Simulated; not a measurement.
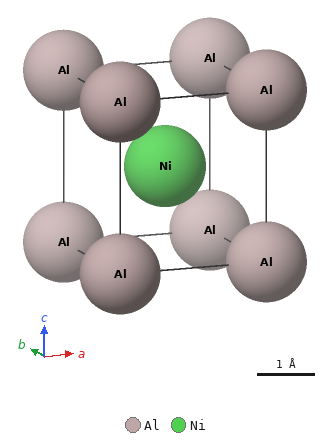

**Figure 1.** The structure as given in the input (spheres-only view of the cell of the calculation, seen slightly off an axis). An atom can appear more than once, as a periodic image.

# Run report: AlNi, single-point calculation

The run: single-point calculation of AlNi (Cmmm, 2 atoms in the cell). Method and program: DFT r2SCAN, scalar-relativistic, plane waves, PAW, spin-polarised.

The structure derives from a Materials Project entry.

**Output**
```
Engine: dft, x86_64-unknown-linux-gnu
Pseudopotentials: kind: paw
Pseudopotential: Al, paw, valence charge 3, recommended cutoff 500 eV (meta_gga), Al.paw
Pseudopotential: Ni, paw, valence charge 18, recommended cutoff 500 eV (meta_gga), Ni.paw
Functional definition: r2SCAN
  parameter k0 = 0.174
  parameter k1 = 0.065
  parameter a1 = 4.9479
  exchange = r2scan_x(k0 = k0, k1 = k1, a1 = a1)
  correlation = r2scan_c
Crystal: 2 atoms, lattice volume = 23.473 Å³
Basis set: ecut = 500 eV, 587 PW (Γ), exchange–correlation on 96×96×96 points (64 copies of the dense FFT grid, shifted against one another)
Bands: 16, of which v1, the nominal top of the filled ones, is band 11 counted from 1 (10 counted from 0)
Symmetry: 8 space group operations
Space group: Cmmm (ITA 65), of the structure as read, at distance tolerance 2.9e-5 Å
Magnetic group: BNS 65.481 (UNI 579), of the structure as read, at distance tolerance 2.9e-5 Å
k-points: 52 of 216
Non-local potential: Al, projectors of the file, l = 0: 2, l = 1: 2, l = 2: 1
Non-local potential: Ni, projectors of the file, l = 0: 3, l = 1: 2, l = 2: 3, l = 3: 1
PAW form: soft (Blöchl's): semilocal exchange-correlation on the pseudo side does not see the compensation charge
PAW frozen core: Al, regenerated for the run's functional (the file was generated under x = pbe(κ = 0.804, μ = 0.2195149727645171), c = pbe(β = 0.06672455060314922))
PAW frozen core: Ni, regenerated for the run's functional (the file was generated under x = pbe(κ = 0.804, μ = 0.2195149727645171), c = pbe(β = 0.06672455060314922))
PAW one-centre angular grid: Al, 302 points (default); XC on 160 Gauss nodes
PAW one-centre angular grid: Ni, 590 points (default); XC on 160 Gauss nodes
Initial density: superposition of atomic densities (chi_scale 0.1, normalization cell)
Starting moments: Σ|m| = 2 μB on 1 of 2 sites
Initial wavefunctions: pseudopotential atomic-orbital guess
Functional: x = r2scan, c = r2scan; τ floored in thin density (d = 2e-4 eV/Å³)
SCF iter   1: F=—  HF=-6384.571252 eV  |F-HF|=—  |Δ(HF+E_count)|=         —  Δρ=9.39e-2 (↑9.39e-2 ↓5.27e-2)  dr2=6.81e-1  dr2_τ=1.98e-2  dr2_m=9.90e-1  M=0.917 μB ∫|m|=1.363 μB  β_m=0.55  ethr=3.10e-3  ⟨swp⟩=4.8  Hψ=7414  notcnv=0
Mixer restart at iter 1: flushing history
preconditioner: auto → none  [metal: Δε(μ)=0.035 eV  Ē_g=11.584 eV  σ=0.100 eV  W_gap=0.20  n_scr=6 (ndim 8)  ℏωp=27.6 eV  f_vac=0.000  D(μ)=1.03/eV (n_scr^D=6)  sad-step TF]
SCF iter   2: F=—  HF=-6384.824687 eV  |F-HF|=—  |Δ(HF+E_count)|=   2.53e-1  Δρ=6.76e-2 (↑3.53e-2 ↓6.76e-2)  dr2=3.52e-1  dr2_τ=4.21e-3  dr2_m=5.19e-1  M=0.736 μB ∫|m|=1.169 μB  β_m=0.61  ethr=3.10e-3  ⟨swp⟩=2.9  Hψ=3703  notcnv=0  defer=116  κ⁻¹=1.0e0(r=1)
SCF iter   3: F=—  HF=-6385.456558 eV  |F-HF|=—  |Δ(HF+E_count)|=   6.32e-1  Δρ=3.82e-2 (↑2.41e-2 ↓3.82e-2)  dr2=1.24e-1  dr2_τ=1.15e-3  dr2_m=1.85e-1  M=0.724 μB ∫|m|=1.094 μB  β_m=0.75  ethr=1.68e-3  ⟨swp⟩=2.9  Hψ=2796  notcnv=0  defer=116  κ⁻¹=1.0e-1(r=2)
SCF iter   4: F=—  HF=-6386.518802 eV  |F-HF|=—  |Δ(HF+E_count)|=         —  Δρ=5.22e-2 (↑2.42e-2 ↓5.22e-2)  dr2=1.62e-1  dr2_τ=1.38e-3  dr2_m=3.08e-1  M=0.387 μB ∫|m|=0.606 μB  β_m=0.76  ethr=5.89e-4  ⟨swp⟩=3.2  Hψ=3587  notcnv=0  defer=120
Mixer restart at iter 4: flushing history
SCF iter   5: F=—  HF=-6386.546345 eV  |F-HF|=—  |Δ(HF+E_count)|=   2.75e-2  Δρ=1.71e-2 (↑1.71e-2 ↓1.49e-2)  dr2=5.46e-3  dr2_τ=3.89e-4  dr2_m=5.16e-2  M=0.365 μB ∫|m|=0.532 μB  β_m=1.00  ethr=5.89e-4  ⟨swp⟩=2.4  Hψ=3070  notcnv=0  defer=120  κ⁻¹=1.0e0(r=1)
SCF iter   6: F=—  HF=-6386.640872 eV  |F-HF|=—  |Δ(HF+E_count)|=   9.45e-2  Δρ=2.03e-2 (↑2.82e-3 ↓2.03e-2)  dr2=7.86e-2  dr2_τ=1.17e-4  dr2_m=2.09e-2  M=0.300 μB ∫|m|=0.412 μB  β_m=1.00  ethr=2.60e-5  ⟨swp⟩=2.0  Hψ=3684  notcnv=0  defer=117  κ⁻¹=1.9e-1(r=2)
SCF iter   7: F=—  HF=-6386.774017 eV  |F-HF|=—  |Δ(HF+E_count)|=   1.33e-1  Δρ=1.68e-2 (↑5.80e-3 ↓1.68e-2)  dr2=2.47e-2  dr2_τ=1.02e-4  dr2_m=2.63e-2  M=0.215 μB ∫|m|=0.310 μB  β_m=1.00  ethr=2.60e-5  ⟨swp⟩=2.0  Hψ=3266  notcnv=0  defer=119  κ⁻¹=4.4e-3(r=3)
SCF iter   8: F=—  HF=-6386.803017 eV  |F-HF|=—  |Δ(HF+E_count)|=   2.90e-2  Δρ=1.75e-2 (↑6.93e-3 ↓1.75e-2)  dr2=2.21e-2  dr2_τ=1.20e-4  dr2_m=3.10e-2  M=0.175 μB ∫|m|=0.269 μB  β_m=1.00  ethr=2.60e-5  ⟨swp⟩=1.1  Hψ=2101  notcnv=0  defer=119  κ⁻¹=1.7e-3(r=3)
SCF iter   9: F=—  HF=-6386.856335 eV  |F-HF|=—  |Δ(HF+E_count)|=   5.33e-2  Δρ=1.37e-2 (↑1.37e-2 ↓1.21e-2)  dr2=7.11e-4  dr2_τ=5.39e-4  dr2_m=3.56e-2  M=0.013 μB ∫|m|=0.094 μB  β_m=0.30  ethr=2.60e-5  ⟨swp⟩=2.2  Hψ=3268  notcnv=0  defer=121
Mixer restart at iter 9: flushing history
SCF iter  10: F=—  HF=-6386.937929 eV  |F-HF|=—  |Δ(HF+E_count)|=   8.16e-2  Δρ=8.51e-3 (↑8.51e-3 ↓8.23e-3)  dr2=1.15e-4  dr2_τ=1.39e-4  dr2_m=1.50e-2  M=0.011 μB ∫|m|=0.081 μB  β_m=0.30  ethr=3.39e-6  ⟨swp⟩=2.0  Hψ=3582  notcnv=0  defer=114  κ⁻¹=1.0e0(r=1)
SCF iter  11: F=—  HF=-6387.009881 eV  |F-HF|=—  |Δ(HF+E_count)|=   7.20e-2  Δρ=2.26e-3 (↑1.61e-3 ↓2.26e-3)  dr2=7.44e-4  dr2_τ=7.56e-6  dr2_m=5.80e-4  M=0.007 μB ∫|m|=0.043 μB  β_m=0.30  ethr=5.49e-7  ⟨swp⟩=3.4  Hψ=3493  notcnv=0  defer=113  κ⁻¹=6.9e-2(r=2)
SCF iter  12: F=—  HF=-6387.013112 eV  |F-HF|=—  |Δ(HF+E_count)|=   3.23e-3  Δρ=1.73e-3 (↑1.73e-3 ↓1.46e-3)  dr2=8.63e-6  dr2_τ=3.66e-6  dr2_m=5.43e-4  M=0.006 μB ∫|m|=0.037 μB  β_m=0.30  ethr=5.49e-7  ⟨swp⟩=2.0  Hψ=2785  notcnv=0  defer=114  κ⁻¹=1.5e-2(r=3)
SCF iter  13: F=—  HF=-6387.014082 eV  |F-HF|=—  |Δ(HF+E_count)|=   9.70e-4  Δρ=1.48e-3 (↑1.22e-3 ↓1.48e-3)  dr2=4.55e-5  dr2_τ=2.04e-6  dr2_m=3.79e-4  M=0.005 μB ∫|m|=0.031 μB  β_m=0.30  ethr=4.11e-8  ⟨swp⟩=2.1  Hψ=2777  notcnv=0  defer=114  κ⁻¹=8.0e-4(r=4)
SCF iter  14: F=—  HF=-6387.017207 eV  |F-HF|=—  |Δ(HF+E_count)|=   3.12e-3  Δρ=2.00e-4 (↑2.00e-4 ↓1.71e-4)  dr2=6.60e-6  dr2_τ=9.84e-8  dr2_m=6.62e-6  M=0.001 μB ∫|m|=0.003 μB  β_m=0.30  ethr=4.11e-8  ⟨swp⟩=3.0  Hψ=3813  notcnv=0  defer=115  κ⁻¹=2.3e-5(r=5)
SCF iter  15: F=—  HF=-6387.017220 eV  |F-HF|=—  |Δ(HF+E_count)|=   1.34e-5  Δρ=1.01e-4 (↑1.01e-4 ↓7.01e-5)  dr2=6.90e-7  dr2_τ=2.90e-8  dr2_m=1.47e-6  M=0.000 μB ∫|m|=0.001 μB  β_m=1.00  ethr=3.14e-8  ⟨swp⟩=2.0  Hψ=2754  notcnv=0  defer=115  κ⁻¹=1.0e-5(r=6)
SCF iter  16: F=—  HF=-6387.017222 eV  |F-HF|=—  |Δ(HF+E_count)|=   1.73e-6  Δρ=2.21e-5 (↑2.21e-5 ↓7.91e-6)  dr2=5.40e-8  dr2_τ=7.64e-10  dr2_m=4.19e-8  M=0.000 μB ∫|m|=0.000 μB  β_m=0.55  ethr=3.29e-9  ⟨swp⟩=2.0  Hψ=2765  notcnv=0  defer=115  κ⁻¹=9.0e-6(r=7)
SCF iter  17: F=—  HF=-6387.017222 eV  |F-HF|=—  |Δ(HF+E_count)|=   2.42e-8  Δρ=1.22e-5 (↑1.22e-5 ↓3.73e-6)  dr2=2.49e-8  dr2_τ=1.08e-10  dr2_m=6.83e-9  M=0.000 μB ∫|m|=0.000 μB  β_m=0.84  ethr=2.57e-10  ⟨swp⟩=2.0  Hψ=2719  notcnv=0  defer=115  κ⁻¹=9.1e-8(r=8)
SCF iter  18: F=—  HF=-6387.017222 eV  |F-HF|=—  |Δ(HF+E_count)|=   5.85e-8  Δρ=5.16e-6 (↑5.16e-6 ↓1.85e-6)  dr2=6.08e-9  dr2_τ=1.87e-11  dr2_m=9.14e-10  M=0.000 μB ∫|m|=0.000 μB  β_m=0.89  ethr=1.19e-10  ⟨swp⟩=2.0  Hψ=2728  notcnv=0  defer=115  κ⁻¹=4.1e-8(r=8)
SCF iter  19: F=—  HF=-6387.017222 eV  |F-HF|=—  |Δ(HF+E_count)|=   2.41e-8  Δρ=2.02e-6 (↑2.02e-6 ↓1.33e-6)  dr2=1.79e-9  dr2_τ=3.30e-12  dr2_m=6.42e-11  M=0.000 μB ∫|m|=0.000 μB  β_m=0.30  ethr=2.90e-11  ⟨swp⟩=2.0  Hψ=2745  notcnv=0  defer=115  κ⁻¹=4.4e-8(r=8)
SCF iter  20: F=—  HF=-6387.017222 eV  |F-HF|=—  |Δ(HF+E_count)|=   1.06e-8  Δρ=1.86e-6 (↑1.22e-6 ↓1.86e-6)  dr2=1.75e-9  dr2_τ=2.00e-12  dr2_m=3.17e-11  M=0.000 μB ∫|m|=0.000 μB  β_m=0.37  ethr=8.53e-12  ⟨swp⟩=7.1  Hψ=7215  notcnv=0  κ⁻¹=2.2e-8(r=8)
SCF iter  21: F=-6387.017222 eV  HF=-6387.017222 eV  |F-HF|=3.02e-10  |Δ(HF+E_count)|=  4.35e-10  Δρ=6.84e-7 (↑6.84e-7 ↓6.64e-7)  dr2=3.37e-10  dr2_τ=4.13e-13  dr2_m=4.30e-12  M=-0.000 μB ∫|m|=0.000 μB  ethr=8.35e-12  ⟨swp⟩=3.0  Hψ=3606  notcnv=0
SCF 1 converged in 21 iterations: F = -6387.017222 eV  dr2 = 3.37e-10
  greatest PAW one-centre occupation: 1.001 electrons in one spin orbital (limit 2), on the Ni atom at site 1 (counted from 0), in its partial waves of l = 1
```

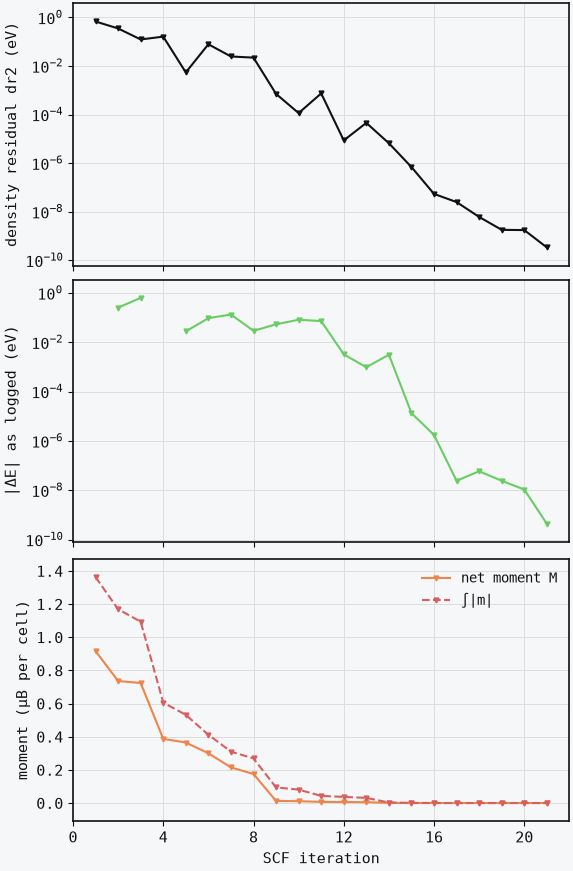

**Figure 2.** Convergence of the self-consistent field: density residual dr2, size of the energy change and magnetic moment against the SCF iteration. The residual falls unevenly and jumps up by a factor of two or more 3 times on the way down. The net moment goes from 0.9 to 0.0 μB per cell, and ∫|m| falls to zero.

```
at 1 of the mixer's solves, the last at iteration 8, it left a direction of its history that read negative out of its fit and stepped the other way along it
WARN: the starting moments were not kept: the SCF closed with an absolute magnetisation of 1.7e-6 μB, where they sum to 2 μB in size (1 site). That is at most 0.1 of that sum. Measured as dr2_m measures the in/out step, that magnetisation stands 1.2e-12 eV from none, at or under the dr2_threshold of 1.0e-7 eV: it is no larger than a step whose dr2_m would equal this threshold. The system may hold no moment; this SCF shows only that its start led to no more than that. To try another start: raise the starting moments (crystal.atoms[].spin, magnetization.per_species, magnetization.initial_magnetization, or on a non-collinear deck that types none of these the spinor_matrix: blocks that start its atoms; where the total moment is fixed, keep their sum and leave initial_magnetization as it is; typed ones take the place of any that the run laid by itself, positive ones on a crystal's lanthanoids without a Hubbard term where scf.initial_density.shell_occupations: [] is typed) or, if the notice of its spin-set hold's release reads "site moments contracting" or "site moments show no strong build", lengthen the hold (scf.mixing.spin_hold: { on: { confirm: 4 } }). Each may lead to a state that holds a moment. A second SCF, from the converged charge density, with the starting moments and any scf.initial_density.shell_occupations laid on it anew, would have followed, and was not run: the deck does not ask for one (magnetization.retry_lost_moments is false, the default). To let it run, set magnetization.retry_lost_moments: true and run the deck again, where that key's refused combinations let it; where memory then withholds it, that run's warning says so.
this state was not tested for a lower state beside it, because the mixer in use, unlike msr1, does not test its closes by its own steps (another_mixer; see scf.mixing.algorithm and scf.lower_state_search)
SCF converged after 21 iterations
Magnetization: -0.0000 μB (10.5000 up, 10.5000 down)
Absolute magnetization: 0.0000 μB (∫|ρ↑−ρ↓|, with the PAW one-centre terms)
Spin contamination: 0.0000 ħ² per cell (⟨S²⟩ above its minimum at these occupations)
Per-site moments (μB) at R_I (Å): [(-3.5833760250347056e-7, 1.0238106297805967), (3.324546674655296e-7, 1.0238106297805967)]
Free energy (F): -6387.017222 eV
Harris-Foulkes:  -6387.017222 eV  (|F-HF|=3.02e-10)
Internal energy: -6387.013144 eV  (E = F + TS)
E sigma→0 (E₀):  -6387.015183 eV
Entropy (-TS):   -0.004078 eV (-2.039 meV/atom)
Fermi energy:    14.325286 eV
--- Per-component energies (eV) ---
  E_band       = -355.773310
  E_kinetic    = 311.587198
  E_local      = -4444.621700  (includes V_loc(G=0)·N_el)
  E_nonlocal   = 651.867765
  E_hartree    = 1918.273604
  E_xc         = -117.402817
  E_vxc        = -151.402770  (∫ρ·V_xc dr)
  E_paw        = -2120.637439  (= ΣΔE_a)
  E_vpaw       = -570.188127  (= ΣTr[D̂ρ^β])
  E_aug_tail   = 0.000226  (compensation charges beyond the density's cutoff)
  E_vtau       = 10.435281  (kinetic-family band-sum trace: ∫τ·v_τ [+ j·A + Jᵃ·Aᵃ] dr)
  E_ewald      = -2585.719804
  E_core_change = -0.360177  (= ΣΔE_core)
  E_smearing   = -0.004078  (= −TS)
  E_closure    = 0.000000  (closes the sum)
  Σ components = -6387.017222   (vs F -6387.017222, Δ=0.00e0)
--- Forces (eV/Å), atoms counted from 1 ---
  atom   1  Al    -0.00000000     0.00000000     0.00000000
  atom   2  Ni     0.00000000    -0.00000000     0.00000000
  max |Σ_I F_I| component: 2.48e-29 eV/Å
--- Stress (GPa, compression-positive) ---
        2.959257      -0.000000      -0.000000
       -0.000000       1.037202       0.000000
       -0.000000       0.000000      -2.521314
  P = ⅓ Tr σ = 0.4917 GPa (4.917 kbar)
--- Band table (eV; the first three rows and the last of 104) ---
  k-point 0 ↑: bands = ["-92.8332", "-51.7560", "-51.7515", "-51.7498", "2.2640", "10.6016", "10.7908", "12.4748", "12.4929", "12.7164", "17.2859", "21.5779", "21.6759", "21.7198", "23.1309", "30.0233"]
  k-point 1 ↑: bands = ["-92.8331", "-51.7586", "-51.7514", "-51.7497", "2.7286", "10.3116", "10.8724", "12.3520", "12.3718", "12.7270", "15.0073", "22.2501", "22.2906", "23.0826", "24.4522", "30.7677"]
  k-point 2 ↑: bands = ["-92.8328", "-51.7638", "-51.7511", "-51.7494", "4.0844", "8.7530", "11.0420", "12.1242", "12.1467", "12.7482", "13.2130", "22.9713", "23.8279", "23.8612", "27.8715", "29.1707"]
  k-point 51 ↓: bands = ["-92.8268", "-51.7879", "-51.7868", "-51.7585", "9.7456", "9.8055", "9.8395", "12.9633", "13.3563", "16.0098", "16.2610", "16.3888", "18.4231", "18.5210", "18.8443", "19.7286"]
--- Löwdin populations: 2 sites ---
  site symbol       q [e]    m [muB]
     0     Al      3.2857    -0.0000
     1     Ni     17.5284     0.0000
  spilling = 0.008852 (of n_electrons = 21.000000)
```

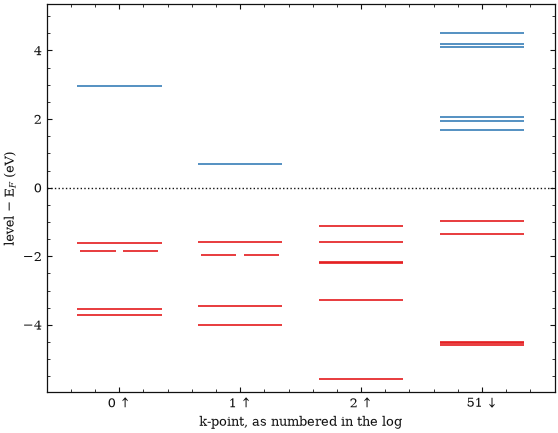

**Figure 3.** Kohn–Sham levels near the Fermi level (dotted) at the few k-points that the log prints; levels within 0.02 eV of each other stand side by side. The system is metallic on the full mesh.

This output came from the following input.

**The input**
```yaml
crystal:
  lattice:
    - [1.938694, -1.95319015, 0.0]
    - [1.938694, 1.95319015, 0.0]
    - [0.0, 0.0, 3.0994300413]
  atoms:
    - { symbol: Al, position: [0.0, 0.0, 0.0] }
    - { symbol: Ni, position: [0.5, 0.5, 0.5], spin: 2.0 }
basis:
  ecutwfc: 500
kpoints:
  mp_grid: { grid: [6, 6, 6] }
hamiltonian:
  xc: r2scan
scf:
  occupations: { method: gaussian, width: 0.1 }
output:
  forces: true
  stress: true
  eigenvalues: true
  populations: true
magnetization:
  spin_polarized: true
```

Command:
```bash
dft run input.yaml --threads 1 --pin off --max-ram 2560MiB --backend cpu --events-out ev --progress --plain --runs-dir out
```

**Results in brief**

- outcome: converged
- space group (tolerance 0.01 Å): Cmmm (65)
- electrons treated: 21
- free energy: −6387.0172 eV
- Fermi energy: 14.325 eV
- gap on the k-point mesh: none (metallic)
- net moment of the cell: 0.00 μB
- integrated absolute moment: 0.00 μB
- pressure: 0.49 GPa
- largest force (length of the vector): under 0.001 eV/Å
- hardware: 1 thread of Intel Xeon @ 2.50GHz (Skylake/Cascade Lake), 189 GiB of memory available, shared host
- wall time: 28 s
- peak memory: 0.42 GiB

**Remarks**

The electronic state found may not be the lowest one. Warnings of the run: some starting moments were not kept; the state was not tested for a lower one.
